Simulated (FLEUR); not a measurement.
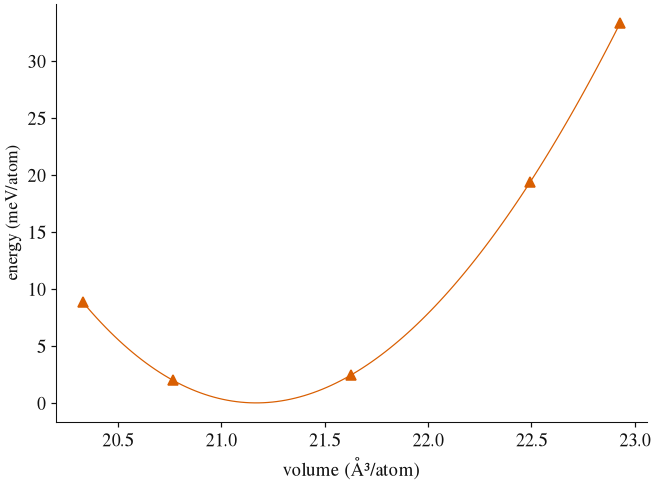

Energy against volume for BiO, space group R3m (No. 160).

A third-order Birch–Murnaghan fit gives V0 = 21.17 Å³/atom, B0 = 81.1 GPa. The energy is 8.84 meV/atom at volume 20.33 Å³/atom and 33.31 meV/atom at 22.93 Å³/atom; the lowest computed point is at volume 20.76 Å³/atom (1.99 meV/atom).

Calculation (FLEUR MaX-R8.1 (later development tree)): all-electron LAPW DFT, no spin polarisation; energies at scaled volumes of the given cell, shape and fractions fixed, counted from the fit's minimum, third-order Birch-Murnaghan fit. Level: SCAN.

- k mesh: 8×8×8
- occupations: Fermi–Dirac
- smearing width: 0.05 eV
- potentials: all electron
- program settings: basis FLAPW, kmax 4.47 1/bohr

Cell as given: a = 3.884 Å, b = 3.884 Å, c = 3.884 Å, α = 61.99°, β = 61.99°, γ = 61.99°; 2 atoms.

Keep in mind: spin-orbit coupling left out, heavy elements; shape and atomic fractions are frozen while scaling, which makes layered, chain and framework solids too stiff.
